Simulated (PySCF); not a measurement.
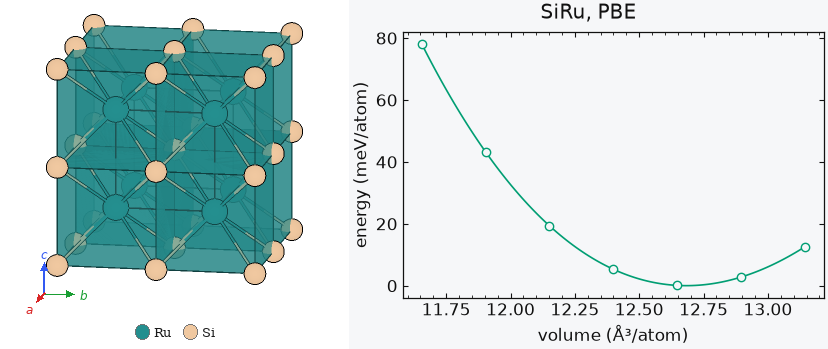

The picture above shows the energy against volume for SiRu, space group Pm-3m (No. 221). The conventional cell is drawn beside the plot.

Structure:
```
CELL_PARAMETERS angstrom
2.91612 0.00000 0.00000
0.00000 2.91612 0.00000
0.00000 0.00000 2.91612
ATOMIC_POSITIONS crystal
Ru 0.00000 0.00000 0.00000
Si 0.50000 0.50000 0.50000
```

Method: periodic DFT in Gaussian orbitals, no spin polarisation; energies at scaled volumes of the given cell, shape and fractions fixed, counted from the fit's minimum, third-order Birch-Murnaghan fit (PySCF 2.14.0). Level: PBE.

k mesh 5×5×5; occupations Fermi–Dirac; smearing width 0.05 eV; potentials DZVP MOLOPT SR/GTH PBE; density cutoff 60 Ha; program settings basis Ru DZVP-MOLOPT-SR-GTH-q16, basis Si DZVP-MOLOPT-SR-GTH-q4.

Q: Give the fitted equation-of-state parameters.

A: A third-order Birch–Murnaghan fit gives V0 = 12.68 Å³/atom, B0 = 257 GPa and B′ = 4.6.

Keep in mind: coarse k mesh.

The PySCF run behind this (2 atoms in its input) took 4.3 min on 2 threads of Intel Xeon Platinum 8488C (Sapphire Rapids). The host was shared with other jobs.
